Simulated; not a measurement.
# Single-point calculation of C₃H₄N (charge −1)

- system: C₃H₄N, charge −1
- method: RKS PBE0-D4/def2-TZVPPD

The geometry comes from this level: PBE0-D4/def2-TZVPD.

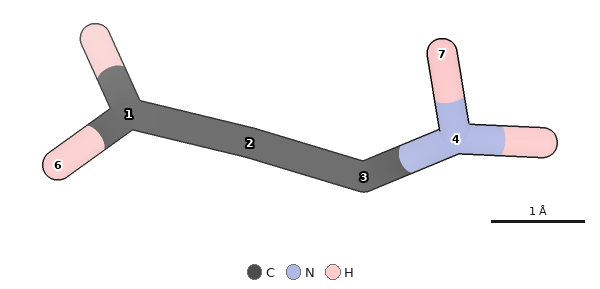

The structure as given in the input (stick view, seen at a tilt; atoms are numbered from 1 in the order of the input).

## Input file
```yaml
crystal:
  periodic: [false, false, false]
  atoms:
    - {symbol: C, position_ang: [-0.494130, 1.718512, -0.188942]}
    - {symbol: C, position_ang: [-0.443594, 0.387236, -0.042446]}
    - {symbol: C, position_ang: [-0.503607, -0.886857, 0.080198]}
    - {symbol: N, position_ang: [0.564665, -1.741141, 0.421792]}
    - {symbol: H, position_ang: [-0.366707, 2.204008, -1.158709]}
    - {symbol: H, position_ang: [-0.695927, 2.390492, 0.647807]}
    - {symbol: H, position_ang: [1.492816, -1.396144, 0.173551]}
    - {symbol: H, position_ang: [0.446483, -2.676105, 0.066749]}
basis:
  gaussian: {orbitals: "def2-TZVPPD.json"}
total_charge: -1
hamiltonian: {xc: pbe0, dispersion: d4}
output: {orbitals: {seedname: orbitals}}
```

Run as:
```bash
dft run in.yaml --threads 2 --pin off --events-out ev --progress --plain --max-ram 4352MiB
```

## The program's output
```
Functional definition: PBE0
  name "PBE0"
  cite "Adamo & Barone, J. Chem. Phys. 110, 6158 (1999) doi:10.1063/1.478522"
  cite "Perdew, Burke & Ernzerhof, Phys. Rev. Lett. 77, 3865 (1996) doi:10.1103/PhysRevLett.77.3865"
  parent pbe
  parameter a = 0.25
  parameter kappa = 0.804
  parameter beta = 0.06672455060314922
  exchange = (1 - a)*pbe_x(kappa = kappa, mu = beta*pi^2/3) + a*exact_x
  correlation = pbe_c(beta = beta)
937 factors; their error is unknown
mean field evaluation 1: about -4655.3827 eV, gradient 4.1e1 eV
mean field evaluation 2: about -4648.7483 eV, gradient 5.9e1 eV
mean field evaluation 4: about -4659.5707 eV, gradient 8.0e0 eV
mean field evaluation 8: about -4659.7202 eV, gradient 1.2e-1 eV
mean field evaluation 16: about -4659.7276 eV, gradient 9.4e-5 eV
mean field -4659.72760644 eV, -171.2418310599 hartree, gradient 2.4e-5 eV, S^2 0.000000; 0 other end points of the search recorded, 0 dependent functions left out
reference -4659.72764111 eV, -171.2418323341 hartree; 15, 15 occupied and 201, 201 virtual orbitals, 937 factors
Total energy: -4659.84197571 eV, -171.2460340529 hartree
```

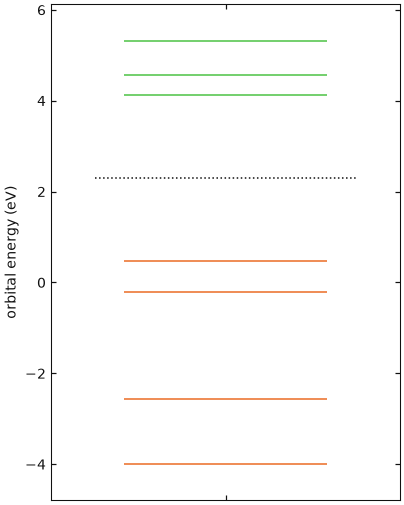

Orbital energies near the frontier; the dotted line parts filled from empty levels, and levels within 0.02 eV of each other stand side by side. Highest filled 0.47 eV, lowest empty 4.13 eV, 3.66 eV apart.

## Key numbers

| quantity | value |
| --- | --- |
| outcome | converged |
| total energy | −4659.8420 eV |
| mean-field energy | −4659.7276 eV |
| dispersion energy | −0.1143 eV |
| SCF solution under orbital rotations | stable |
| HOMO | 0.47 eV |
| LUMO | 4.13 eV |
| hardware | 2 threads of Arm Neoverse V2, 23 GiB of memory available, shared host |
| wall time | 3 s (CPU time 5.8 s) |
| peak memory | 0.39 GiB |

The highest filled orbital lies above zero: either the extra electron isn't bound at this level, or the self-interaction error of the functional lifts the level.
